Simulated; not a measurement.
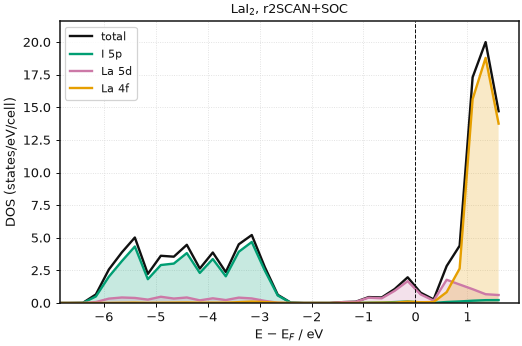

Density of states. Energies are counted from the Fermi level. The partial curves are projected on Löwdin-orthogonalised atomic shells.

System: LaI2, space group I4/mmm, 3 atoms in the cell.

Level of theory: DFT with r2SCAN, PAW plane waves, spin-orbit coupling, 8×8×8 k mesh, 500 eV cutoff, Gaussian smearing of 0.22 eV.

Question: What is the density of states at the Fermi level?

Answer: It is a metal. The density of states at the Fermi level isn't well fixed here: it changes fast, and within 0.3 eV it runs from 0.38 to 2 per eV and cell.

Question: Where is the tallest peak in the window, and which states make it?

Answer: The tallest peak in the window is at 1.3 eV; by projected weight it is La 4f almost alone.

Question: Where is the centre of the La 4f band?

Answer: Over the range shown, the centre of the La 4f weight lies 1.2 eV above the Fermi level, and the shell is essentially empty.

The run behind this (3 atoms in its input) took 3.4 min of wall time on 2 threads (processor not recorded). The program was a development build.
